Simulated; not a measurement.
**GdCd₂: single-point calculation (part 1 of 2)**

The run: single-point calculation of GdCd₂ (3 atoms in the cell). Method and program: DFT, PBEsol, PAW with the program's default frozen-core files, scalar-relativistic, spin-polarised.

The structure derives from a Materials Project entry. It belongs to a series of runs on one base structure; here: total moment held at 0 μB, PAW files. Figures and captions count atoms from 1; the log counts them from 0 in places.

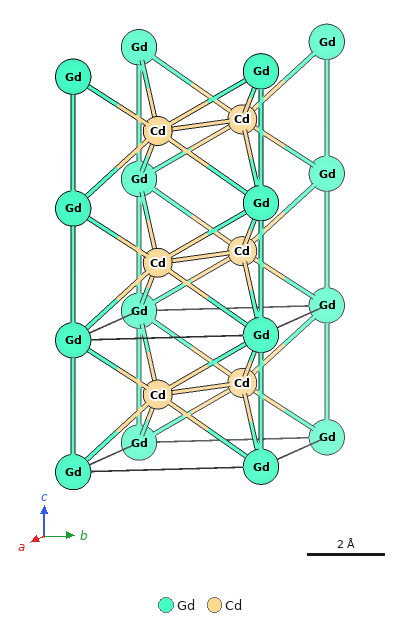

**Figure 1.** The structure (ball-and-stick view of the cell of the calculation, repeated 1 × 1 × 3, seen slightly off an axis). An atom can appear more than once, as a periodic image.

The input:
```yaml
crystal:
  lattice:
    - [4.9646396048, 0.0, 0.0]
    - [-2.4823198024, 4.2995040184, 0.0]
    - [0.0, 0.0, 3.4808024]
  atoms:
    - { symbol: Gd, position: [0.0, 0.0, 0.0] }
    - { symbol: Cd, position: [0.6666666667, 0.3333333333, 0.5] }
    - { symbol: Cd, position: [0.3333333333, 0.6666666667, 0.5] }
magnetization:
  spin_polarized: true
  initial_magnetization: 0.0
  spin_locking: { lock_magnetization: hard }
kpoints:
  mp_grid: { grid: [8, 8, 10] }
scf:
  occupations: { method: fermi_dirac, width: 0.03 }
hamiltonian:
  xc: pbesol
  pseudopotentials: { kind: paw }
output:
  forces: true
  stress: true
  eigenvalues: true
```

Launch command:
```bash
dft run input.yaml --threads 2 --pin off --max-ram 6144MiB --backend cpu --events-out ev --progress --plain --runs-dir out
```

What the program printed:
```
Warning: output.stress: scf.convergence.dr2_threshold = 1e-7 eV (the SCF's general default) is looser than the 3e-10 eV advised for a printed stress (1e-10 eV for each atom of the cell: 3). What an SCF threshold leaves in a stress goes as its square root, and in the free energy as the threshold itself, and one threshold admits the most on a small cell: of the crystals measured, under no hybrid functional and no lock of the moments, on runs that ended without the residual-converged pass, on stresses that held no estimate of that error, the worst erred by over 100 MPa in a component at 1e-7 eV an atom and by under 5 at 1e-10. Set scf.convergence.dr2_threshold to 3e-10 eV or tighter. The threshold is an SCF's pass mark: one that does not reach it within its budget of iterations ends unconverged, or closes short of it on a stop that the run arms, and scf.convergence.dr2_threshold's page says what that costs each kind of run
band count auto-derived: 36, from the close of a first SCF at 35 (N_el = 58.0; filled up to band 29; 35 by the electrons, moments and atoms)
Engine: dft, aarch64-unknown-linux-gnu
Pseudopotentials: kind: paw
Pseudopotential: Gd, paw, valence charge 18, recommended cutoff 420 eV (normal), Gd.paw
Pseudopotential: Cd, paw, valence charge 20, recommended cutoff 420 eV (normal), Cd.paw
Functional definition: PBEsol
  exchange = pbesol_x
  correlation = pbesol_c
Crystal: 3 atoms, lattice volume = 74.299 Å³
Basis set: ecut = 420 eV, 1469 PW (Γ), exchange–correlation on 72×72×48 points (8 copies of the dense FFT grid, shifted against one another)
Bands: 35, of which v1, the nominal top of the filled ones, is band 29 counted from 1 (28 counted from 0)
Symmetry: 24 space group operations
Space group: P6/mmm (ITA 191), of the structure as read, at distance tolerance 4.2e-5 Å
k-points: 60 of 640
Non-local potential: Gd, projectors of the file, l = 0: 3, l = 1: 2, l = 2: 2, l = 3: 3
Non-local potential: Cd, projectors of the file, l = 0: 3, l = 1: 2, l = 2: 2, l = 3: 1
PAW form: soft (Blöchl's): semilocal exchange-correlation on the pseudo side does not see the compensation charge
PAW frozen core: Gd, regenerated for the run's functional, and the local potential with it (the file was generated under x = pbe(κ = 0.804, μ = 0.2195149727645171), c = pbe(β = 0.06672455060314922))
PAW frozen core: Cd, regenerated for the run's functional, and the local potential with it (the file was generated under x = pbe(κ = 0.804, μ = 0.2195149727645171), c = pbe(β = 0.06672455060314922))
PAW one-centre angular grid: Gd, 590 points (default); XC on 64 Gauss nodes
PAW one-centre angular grid: Cd, 590 points (default); XC on 64 Gauss nodes
Initial density: superposition of atomic densities (chi_scale 0.1, normalization cell, long waves kept (reshape's long-wave potential 0.00 eV rms))
Initial wavefunctions: pseudopotential atomic-orbital guess
Functional: x = pbesol(κ = 0.804, μ = 0.12345679012345678), c = pbesol(β = 0.046)
SCF iter   1: F=—  HF=-25601.202466 eV  |F-HF|=—  |Δ(HF+E_count)|=         —  Δρ=2.52e-1 (↑2.52e-1 ↓2.52e-1)  dr2=2.24e2  dr2_m=0.00e0  M=0.000 μB ∫|m|=0.000 μB  β_m=0.30  ethr=3.10e-3  ⟨swp⟩=4.8  Hψ=6727  notcnv=0
preconditioner: auto → Kerker (q_TF=auto, 2.618 Å⁻¹)  [metal: Δε(μ)=0.019 eV  Ē_g=7.511 eV  σ=0.030 eV  W_gap=0.16  n_scr=26 (ndim 8)  ℏωp=27.2 eV  f_vac=0.000  D(μ)=46.00/eV (n_scr^D=1504)]
spin=Collinear: Kerker preconditioning applied to the charge; magnetization (m = ρ↑ − ρ↓) channel mixes plain (no charge-response kernel on spin).
SCF iter   2: F=—  HF=-25660.870176 eV  |F-HF|=—  |Δ(HF+E_count)|=    5.97e1  Δρ=4.29e-1 (↑4.29e-1 ↓4.29e-1)  dr2=5.11e2  dr2_m=0.00e0  M=0.000 μB ∫|m|=0.000 μB  β_m=0.21  ethr=3.10e-3  ⟨swp⟩=9.5  Hψ=7360  notcnv=0  defer=67  recentre
SCF iter   3: F=—  HF=-25595.122693 eV  |F-HF|=—  |Δ(HF+E_count)|=    6.57e1  Δρ=1.72e-1 (↑1.72e-1 ↓1.72e-1)  dr2=7.39e1  dr2_m=0.00e0  M=0.000 μB ∫|m|=0.000 μB  β_m=0.06  ethr=3.10e-3  ⟨swp⟩=4.8  Hψ=5116  notcnv=0  defer=57
SCF iter   4: F=—  HF=-25591.357541 eV  |F-HF|=—  |Δ(HF+E_count)|=    3.77e0  Δρ=5.33e-2 (↑5.33e-2 ↓5.33e-2)  dr2=6.25e0  dr2_m=0.00e0  M=0.000 μB ∫|m|=0.000 μB  β_m=0.07  ethr=3.10e-3  ⟨swp⟩=4.7  Hψ=4450  notcnv=0
SCF iter   5: F=—  HF=-25601.621214 eV  |F-HF|=—  |Δ(HF+E_count)|=    1.03e1  Δρ=2.64e-1 (↑2.64e-1 ↓2.64e-1)  dr2=2.34e2  dr2_m=0.00e0  M=0.000 μB ∫|m|=0.000 μB  β_m=0.08  ethr=3.10e-3  ⟨swp⟩=3.3  Hψ=4948  notcnv=0  recentre
SCF iter   6: F=—  HF=-25597.750868 eV  |F-HF|=—  |Δ(HF+E_count)|=    3.87e0  Δρ=2.12e-1 (↑2.12e-1 ↓2.12e-1)  dr2=1.45e2  dr2_m=0.00e0  M=0.000 μB ∫|m|=0.000 μB  β_m=0.07  ethr=3.10e-3  ⟨swp⟩=3.0  Hψ=4094  notcnv=0  defer=44
SCF iter   7: F=—  HF=-25590.633132 eV  |F-HF|=—  |Δ(HF+E_count)|=    7.12e0  Δρ=8.56e-2 (↑8.56e-2 ↓8.56e-2)  dr2=2.39e1  dr2_m=0.00e0  M=0.000 μB ∫|m|=0.000 μB  β_m=0.07  ethr=3.10e-3  ⟨swp⟩=4.3  Hψ=4484  notcnv=0  defer=38
SCF iter   8: F=—  HF=-25589.826083 eV  |F-HF|=—  |Δ(HF+E_count)|=   8.07e-1  Δρ=1.18e-2 (↑1.18e-2 ↓1.18e-2)  dr2=2.26e-1  dr2_m=0.00e0  M=0.000 μB ∫|m|=0.000 μB  β_m=0.17  ethr=3.10e-3  ⟨swp⟩=3.4  Hψ=3277  notcnv=0  defer=2
SCF iter   9: F=—  HF=-25589.795934 eV  |F-HF|=—  |Δ(HF+E_count)|=   3.01e-2  Δρ=8.61e-3 (↑8.61e-3 ↓8.61e-3)  dr2=1.12e-1  dr2_m=0.00e0  M=0.000 μB ∫|m|=0.000 μB  β_m=0.19  ethr=3.90e-4  ⟨swp⟩=2.0  Hψ=2734  notcnv=0
SCF iter  10: F=—  HF=-25589.802630 eV  |F-HF|=—  |Δ(HF+E_count)|=   6.70e-3  Δρ=1.75e-2 (↑1.75e-2 ↓1.75e-2)  dr2=8.86e-1  dr2_m=0.00e0  M=0.000 μB ∫|m|=0.000 μB  β_m=0.25  ethr=1.93e-4  ⟨swp⟩=3.8  Hψ=4180  notcnv=0  recentre
SCF iter  11: F=—  HF=-25589.775308 eV  |F-HF|=—  |Δ(HF+E_count)|=   2.73e-2  Δρ=6.15e-3 (↑6.15e-3 ↓6.15e-3)  dr2=5.39e-2  dr2_m=0.00e0  M=0.000 μB ∫|m|=0.000 μB  β_m=0.33  ethr=1.93e-4  ⟨swp⟩=2.3  Hψ=2825  notcnv=0
SCF iter  12: F=—  HF=-25589.775043 eV  |F-HF|=—  |Δ(HF+E_count)|=   2.65e-4  Δρ=8.72e-3 (↑8.72e-3 ↓8.72e-3)  dr2=9.64e-2  dr2_m=0.00e0  M=0.000 μB ∫|m|=0.000 μB  β_m=0.25  ethr=9.29e-5  ⟨swp⟩=2.0  Hψ=2744  notcnv=0
SCF iter  13: F=—  HF=-25589.774667 eV  |F-HF|=—  |Δ(HF+E_count)|=   3.76e-4  Δρ=6.62e-3 (↑6.62e-3 ↓6.62e-3)  dr2=1.29e-1  dr2_m=0.00e0  M=0.000 μB ∫|m|=0.000 μB  β_m=0.46  ethr=9.29e-5  ⟨swp⟩=1.4  Hψ=2130  notcnv=0
SCF iter  14: F=—  HF=-25589.774861 eV  |F-HF|=—  |Δ(HF+E_count)|=   1.94e-4  Δρ=6.58e-3 (↑6.58e-3 ↓6.58e-3)  dr2=1.27e-1  dr2_m=0.00e0  M=0.000 μB ∫|m|=0.000 μB  β_m=0.73  ethr=9.29e-5  ⟨swp⟩=1.5  Hψ=2139  notcnv=0
SCF iter  15: F=—  HF=-25589.771222 eV  |F-HF|=—  |Δ(HF+E_count)|=   3.64e-3  Δρ=2.89e-3 (↑2.89e-3 ↓2.89e-3)  dr2=1.53e-2  dr2_m=0.00e0  M=0.000 μB ∫|m|=0.000 μB  β_m=0.61  ethr=9.29e-5  ⟨swp⟩=1.6  Hψ=2163  notcnv=0
SCF iter  16: F=—  HF=-25589.770566 eV  |F-HF|=—  |Δ(HF+E_count)|=   6.56e-4  Δρ=2.61e-4 (↑2.61e-4 ↓2.61e-4)  dr2=1.77e-4  dr2_m=0.00e0  M=0.000 μB ∫|m|=0.000 μB  β_m=0.81  ethr=2.64e-5  ⟨swp⟩=1.0  Hψ=2102  notcnv=0
SCF iter  17: F=—  HF=-25589.770590 eV  |F-HF|=—  |Δ(HF+E_count)|=   2.38e-5  Δρ=3.90e-4 (↑3.90e-4 ↓3.90e-4)  dr2=3.78e-4  dr2_m=0.00e0  M=0.000 μB ∫|m|=0.000 μB  β_m=0.81  ethr=3.06e-7  ⟨swp⟩=1.3  Hψ=2120  notcnv=0
SCF iter  18: F=—  HF=-25589.770579 eV  |F-HF|=—  |Δ(HF+E_count)|=   1.15e-5  Δρ=1.72e-4 (↑1.72e-4 ↓1.72e-4)  dr2=4.24e-5  dr2_m=0.00e0  M=0.000 μB ∫|m|=0.000 μB  β_m=0.59  ethr=3.06e-7  ⟨swp⟩=1.0  Hψ=2103  notcnv=0
SCF iter  19: F=—  HF=-25589.770584 eV  |F-HF|=—  |Δ(HF+E_count)|=   4.88e-6  Δρ=1.29e-4 (↑1.29e-4 ↓1.29e-4)  dr2=2.87e-5  dr2_m=0.00e0  M=0.000 μB ∫|m|=0.000 μB  β_m=0.46  ethr=7.31e-8  ⟨swp⟩=1.3  Hψ=2127  notcnv=0
SCF iter  20: F=—  HF=-25589.770582 eV  |F-HF|=—  |Δ(HF+E_count)|=   1.59e-6  Δρ=2.60e-5 (↑2.60e-5 ↓2.60e-5)  dr2=1.16e-6  dr2_m=0.00e0  M=0.000 μB ∫|m|=0.000 μB  β_m=0.58  ethr=4.95e-8  ⟨swp⟩=1.0  Hψ=2100  notcnv=0
SCF iter  21: F=—  HF=-25589.770582 eV  |F-HF|=—  |Δ(HF+E_count)|=   3.66e-8  Δρ=1.80e-5 (↑1.80e-5 ↓1.80e-5)  dr2=8.74e-7  dr2_m=0.00e0  M=0.000 μB ∫|m|=0.000 μB  β_m=0.45  ethr=2.00e-9  ⟨swp⟩=1.1  Hψ=2104  notcnv=0
SCF iter  22: F=-25589.770582 eV  HF=-25589.770582 eV  |F-HF|=2.90e-8  |Δ(HF+E_count)|=   3.85e-8  Δρ=3.62e-6 (↑3.62e-6 ↓3.62e-6)  dr2=1.53e-8  dr2_m=0.00e0  M=0.000 μB ∫|m|=0.000 μB  ethr=1.72e-10  ⟨swp⟩=3.5  Hψ=7981  notcnv=0
SCF 1, on 35 bands, converged in 22 iterations: F = -25589.770582 eV; the run's SCF on all bands comes behind
  greatest PAW one-centre occupation: 1.000 electrons in one spin orbital (limit 2), on the Cd atom at site 2 (counted from 0), in its partial waves of l = 0
Following the negative reading down, search 1: the free energy F (with its fill's electron-count term) along its direction. At the converged state itself: F - F(close) = -1.819e-11 eV
  point 1 (+, 4.0e-4 eV away): F - F(close) = -2.553e-2 eV
  point 2 (+, 1.6e-3 eV away): F - F(close) = -9.253e-2 eV
  point 3 (+, 6.4e-3 eV away): F - F(close) = -2.643e-1 eV
  point 4 (+, 2.6e-2 eV away): F - F(close) = -4.722e-1 eV
  point 5 (+, 1.0e-1 eV away): F - F(close) = -5.848e-1 eV
  point 6 (+, 4.1e-1 eV away): F - F(close) = -6.321e-1 eV
  point 7 (+, 1.6e0 eV away): F - F(close) = -6.908e-1 eV
  point 8 (+, 6.6e0 eV away): F - F(close) = -7.230e-1 eV
  point 9 (+, 2.6e1 eV away): F - F(close) = +1.961e0 eV
Initial density: handed on by an earlier stage of this run
Initial wavefunctions: those handed on with the density
SCF iter   1: F=—  HF=-25593.013232 eV  |F-HF|=—  |Δ(HF+E_count)|=         —  Δρ=1.33e-1 (↑1.33e-1 ↓1.24e-1)  dr2=5.28e1  dr2_m=1.68e-2  M=-0.000 μB ∫|m|=0.593 μB  β_m=0.30  ethr=3.10e-3  ⟨swp⟩=9.1  Hψ=17156  notcnv=0
preconditioner: auto → Kerker (q_TF=auto, 2.618 Å⁻¹)  [metal: Δε(μ)=0.001 eV  Ē_g=8.482 eV  σ=0.030 eV  W_gap=0.01  n_scr=26 (ndim 8)  ℏωp=27.2 eV  f_vac=0.000  D(μ)=15.64/eV (n_scr^D=294)]
spin=Collinear: Kerker preconditioning applied to the charge; magnetization (m = ρ↑ − ρ↓) channel mixes plain (no charge-response kernel on spin).
SCF iter   2: F=—  HF=-25616.604815 eV  |F-HF|=—  |Δ(HF+E_count)|=    2.36e1  Δρ=3.95e-1 (↑3.84e-1 ↓3.95e-1)  dr2=4.35e2  dr2_m=1.51e-1  M=0.000 μB ∫|m|=0.156 μB  β_m=0.19  ethr=3.10e-3  ⟨swp⟩=7.5  Hψ=11692  notcnv=0  defer=28  recentre
SCF iter   3: F=—  HF=-25591.048565 eV  |F-HF|=—  |Δ(HF+E_count)|=    2.56e1  Δρ=4.01e-2 (↑3.54e-2 ↓4.01e-2)  dr2=3.33e0  dr2_m=1.14e-1  M=0.000 μB ∫|m|=0.692 μB  β_m=0.28  ethr=3.10e-3  ⟨swp⟩=4.3  Hψ=10325  notcnv=0  defer=37
SCF iter   4: F=—  HF=-25591.071077 eV  |F-HF|=—  |Δ(HF+E_count)|=   2.25e-2  Δρ=1.80e-2 (↑1.56e-2 ↓1.80e-2)  dr2=4.01e-1  dr2_m=1.20e-1  M=0.000 μB ∫|m|=0.757 μB  β_m=0.38  ethr=3.10e-3  ⟨swp⟩=2.5  Hψ=6064  notcnv=0
SCF iter   5: F=—  HF=-25591.259287 eV  |F-HF|=—  |Δ(HF+E_count)|=   1.88e-1  Δρ=1.76e-2 (↑1.76e-2 ↓1.11e-2)  dr2=1.48e-1  dr2_m=1.02e-1  M=-0.000 μB ∫|m|=0.977 μB  β_m=0.59  ethr=6.91e-4  ⟨swp⟩=2.1  Hψ=5322  notcnv=0  defer=1
SCF iter   6: F=—  HF=-25591.535858 eV  |F-HF|=—  |Δ(HF+E_count)|=   2.77e-1  Δρ=3.96e-2 (↑3.96e-2 ↓1.81e-2)  dr2=2.13e0  dr2_m=1.32e-1  M=0.000 μB ∫|m|=1.398 μB  β_m=0.10  ethr=2.56e-4  ⟨swp⟩=2.8  Hψ=6571  notcnv=0  defer=1  recentre
SCF iter   7: F=—  HF=-25591.257802 eV  |F-HF|=—  |Δ(HF+E_count)|=   2.78e-1  Δρ=1.69e-2 (↑1.69e-2 ↓1.11e-2)  dr2=1.12e-1  dr2_m=1.05e-1  M=0.000 μB ∫|m|=1.082 μB  β_m=0.12  ethr=2.56e-4  ⟨swp⟩=2.5  Hψ=7491  notcnv=0
SCF iter   8: F=—  HF=-25591.355067 eV  |F-HF|=—  |Δ(HF+E_count)|=   9.73e-2  Δρ=1.69e-2 (↑1.69e-2 ↓1.37e-2)  dr2=2.80e-1  dr2_m=8.37e-2  M=0.000 μB ∫|m|=1.436 μB  β_m=0.33  ethr=1.93e-4  ⟨swp⟩=2.6  Hψ=5405  notcnv=0
SCF iter   9: F=—  HF=-25591.596135 eV  |F-HF|=—  |Δ(HF+E_count)|=   2.41e-1  Δρ=2.28e-2 (↑1.43e-2 ↓2.28e-2)  dr2=1.28e-1  dr2_m=1.50e-1  M=-0.000 μB ∫|m|=2.185 μB  β_m=0.55  ethr=1.93e-4  ⟨swp⟩=3.3  Hψ=8246  notcnv=0
SCF iter  10: F=—  HF=-25590.541620 eV  |F-HF|=—  |Δ(HF+E_count)|=    1.05e0  Δρ=5.62e-2 (↑5.62e-2 ↓4.79e-2)  dr2=1.43e-1  dr2_m=1.80e0  M=-0.000 μB ∫|m|=3.036 μB  β_m=0.49  ethr=1.93e-4  ⟨swp⟩=4.0  Hψ=9068  notcnv=0  recentre
SCF iter  11: F=—  HF=-25591.626666 eV  |F-HF|=—  |Δ(HF+E_count)|=    1.09e0  Δρ=1.67e-2 (↑1.67e-2 ↓1.61e-2)  dr2=8.26e-1  dr2_m=5.07e-4  M=-0.000 μB ∫|m|=1.938 μB  β_m=0.45  ethr=1.93e-4  ⟨swp⟩=4.2  Hψ=9186  notcnv=0
SCF iter  12: F=—  HF=-25591.557180 eV  |F-HF|=—  |Δ(HF+E_count)|=   6.95e-2  Δρ=1.05e-2 (↑1.05e-2 ↓6.20e-3)  dr2=1.76e-2  dr2_m=4.72e-2  M=0.000 μB ∫|m|=1.366 μB  β_m=0.43  ethr=1.93e-4  ⟨swp⟩=2.9  Hψ=8261  notcnv=0  defer=1
SCF iter  13: F=—  HF=-25591.577866 eV  |F-HF|=—  |Δ(HF+E_count)|=   2.07e-2  Δρ=7.50e-3 (↑7.50e-3 ↓6.70e-3)  dr2=1.57e-1  dr2_m=2.95e-4  M=0.000 μB ∫|m|=1.669 μB  β_m=0.33  ethr=3.04e-5  ⟨swp⟩=2.9  Hψ=7940  notcnv=0
SCF iter  14: F=—  HF=-25591.571914 eV  |F-HF|=—  |Δ(HF+E_count)|=   5.95e-3  Δρ=4.24e-3 (↑4.24e-3 ↓2.43e-3)  dr2=3.40e-2  dr2_m=7.54e-4  M=0.000 μB ∫|m|=1.539 μB  β_m=0.27  ethr=3.04e-5  ⟨swp⟩=2.0  Hψ=5194  notcnv=0
SCF iter  15: F=—  HF=-25591.571825 eV  |F-HF|=—  |Δ(HF+E_count)|=   8.83e-5  Δρ=4.31e-3 (↑4.31e-3 ↓2.14e-3)  dr2=3.03e-2  dr2_m=9.34e-4  M=0.000 μB ∫|m|=1.538 μB  β_m=0.21  ethr=3.04e-5  ⟨swp⟩=1.1  Hψ=4255  notcnv=0
SCF iter  16: F=—  HF=-25591.570962 eV  |F-HF|=—  |Δ(HF+E_count)|=   8.63e-4  Δρ=3.19e-3 (↑3.19e-3 ↓1.80e-3)  dr2=1.77e-2  dr2_m=4.48e-4  M=0.000 μB ∫|m|=1.524 μB  β_m=0.41  ethr=3.04e-5  ⟨swp⟩=1.0  Hψ=4202  notcnv=0
SCF iter  17: F=—  HF=-25591.571440 eV  |F-HF|=—  |Δ(HF+E_count)|=   4.78e-4  Δρ=3.72e-3 (↑3.72e-3 ↓2.16e-3)  dr2=2.52e-2  dr2_m=5.51e-4  M=-0.000 μB ∫|m|=1.534 μB  β_m=0.40  ethr=3.04e-5  ⟨swp⟩=1.1  Hψ=4207  notcnv=0
SCF iter  18: F=—  HF=-25591.570543 eV  |F-HF|=—  |Δ(HF+E_count)|=   8.97e-4  Δρ=3.01e-3 (↑3.01e-3 ↓7.97e-4)  dr2=9.69e-3  dr2_m=9.90e-4  M=0.000 μB ∫|m|=1.502 μB  β_m=0.30  ethr=3.04e-5  ⟨swp⟩=1.5  Hψ=4281  notcnv=0
SCF iter  19: F=—  HF=-25591.570020 eV  |F-HF|=—  |Δ(HF+E_count)|=   5.23e-4  Δρ=3.73e-4 (↑3.73e-4 ↓3.62e-4)  dr2=7.19e-5  dr2_m=5.41e-5  M=-0.000 μB ∫|m|=1.477 μB  β_m=0.59  ethr=1.67e-5  ⟨swp⟩=1.8  Hψ=4641  notcnv=0
SCF iter  20: F=—  HF=-25591.570170 eV  |F-HF|=—  |Δ(HF+E_count)|=   1.49e-4  Δρ=7.16e-4 (↑7.16e-4 ↓4.09e-4)  dr2=9.89e-4  dr2_m=1.81e-5  M=0.000 μB ∫|m|=1.491 μB  β_m=0.59  ethr=1.24e-7  ⟨swp⟩=2.0  Hψ=6971  notcnv=0
SCF iter  21: F=—  HF=-25591.570113 eV  |F-HF|=—  |Δ(HF+E_count)|=   5.67e-5  Δρ=1.09e-4 (↑1.09e-4 ↓4.94e-5)  dr2=2.13e-5  dr2_m=8.58e-7  M=0.000 μB ∫|m|=1.479 μB  β_m=0.54  ethr=1.24e-7  ⟨swp⟩=2.0  Hψ=6806  notcnv=0
SCF iter  22: F=—  HF=-25591.570111 eV  |F-HF|=—  |Δ(HF+E_count)|=   1.57e-6  Δρ=3.51e-5 (↑3.51e-5 ↓1.62e-5)  dr2=2.32e-6  dr2_m=9.64e-8  M=0.000 μB ∫|m|=1.480 μB  β_m=0.69  ethr=3.68e-8  ⟨swp⟩=1.0  Hψ=4230  notcnv=0
SCF iter  23: F=—  HF=-25591.570111 eV  |F-HF|=—  |Δ(HF+E_count)|=   2.19e-7  Δρ=1.48e-5 (↑1.48e-5 ↓6.09e-6)  dr2=2.76e-7  dr2_m=1.77e-8  M=-0.000 μB ∫|m|=1.480 μB  β_m=0.85  ethr=3.99e-9  ⟨swp⟩=1.7  Hψ=4498  notcnv=0
SCF iter  24: F=-25591.570111 eV  HF=-25591.570111 eV  |F-HF|=1.13e-9  |Δ(HF+E_count)|=   2.31e-9  Δρ=7.39e-7 (↑6.27e-7 ↓7.39e-7)  dr2=1.26e-9  dr2_m=5.56e-11  M=0.000 μB ∫|m|=1.480 μB  ethr=1.72e-10  ⟨swp⟩=3.4  Hψ=14963  notcnv=0
SCF 2, on 35 bands, converged in 24 iterations: F = -25591.570111 eV; the run's SCF on all bands comes behind
The SCF behind sets out from the state of the SCF that stage 1 started: 1.8 eV lower in free energy than the state whose close was followed first; 22 iterations were spent on what was left
The result of the SCF on 35 bands, without a stress, told ahead of the SCF on all bands, whose result is the run's:
SCF converged after 24 iterations
Stability checked in part: among states of this total moment the steps that led to this state did not find it unstable. No probe was made; neither looks for a lower state of another moment (fixed_total_moment; see scf.lower_state_search)
Magnetization: 0.0000 μB (29.0000 up, 29.0000 down)
Absolute magnetization: 3.1273 μB (∫|ρ↑−ρ↓|, with the PAW one-centre terms)
Spin contamination: 3.2714 ħ² per cell (⟨S²⟩ above its minimum at these occupations)
Per-site moments (μB) at R_I (Å): [(-0.4290316789566481, 1.3832520929059509), (0.048863677731761014, 1.1823636050587814), (0.048863677731760743, 1.1823636050587814)]
Free energy (F): -25591.570111 eV
Harris-Foulkes:  -25591.570111 eV  (|F-HF|=1.13e-9)
Internal energy: -25591.543663 eV  (E = F + TS)
E sigma→0 (E₀):  -25591.556887 eV
Entropy (-TS):   -0.026448 eV (-8.816 meV/atom)
Fermi energy:    13.611304 (↑ 13.839832, ↓ 13.382776) eV
```

Cost: the run behind this (3 atoms in its input) needed 37 min (wall time) on 2 threads of Arm Neoverse V2, with a peak memory of 4.1 GiB. The host was shared, so the time is rough. The program was a development build.
